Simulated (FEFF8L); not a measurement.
# LuFe₄Ge₂: extended fine structure at the Fe K edge at several temperatures

LuFe₄Ge₂, tetragonal, space group P4₂/mnm (No. 136); a = 7.176 Å and c = 3.858 Å. The EXAFS of the Fe atoms was computed with FEFF from the structure: scattering paths within 5.5 Å, amplitude factor 0.9. Left: the oscillations, weighted by k². Right: the size of their Fourier transform over k from 3 to 14.5 1/Å. The nearest neighbours are three Ge at 2.41 to 2.43 Å, one Fe at 2.46 Å, five Fe at 2.60 to 2.68 Å and one Lu at 3.12 Å.

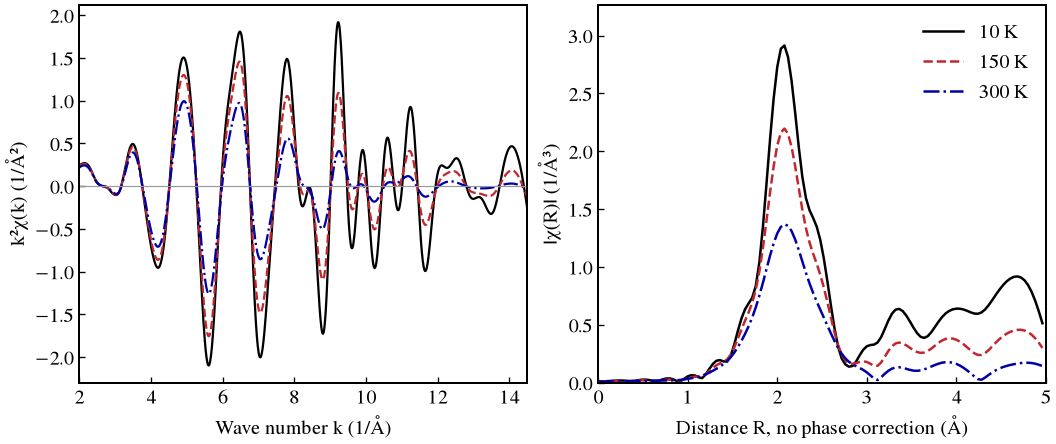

From 10 to 300 K the oscillations between 8 and 12 1/Å shrink to 25 % of their size, and the transform's peak at 2.07 Å, the highest at 10 K, to 47 %. The thermal motion of the atoms smears the distances, which damps the signal more the larger k is. Its size comes from a correlated Debye model with an assumed Debye temperature of 280 K, not from measured or computed vibrations. As all pairs share one Debye temperature, stiff bonds come out too soft and soft ones too stiff. One structure serves for all temperatures, so expansion and phase changes aren't included. The cell is a computed one, so distances may differ a little from measured ones.

Wall times of the underlying runs (FEFF8L, LuFe4Ge2, core hole full), all on 1 thread of Arm Neoverse N1, shared host:

| run | runs | wall time |
| --- | --- | --- |
| EXAFS paths | 1 | 45 s |
| EXAFS from stored paths | 2 | 0.17 to 0.19 s each |

Each time is that of one step. Some steps read the files of earlier runs, which need not all be listed here.
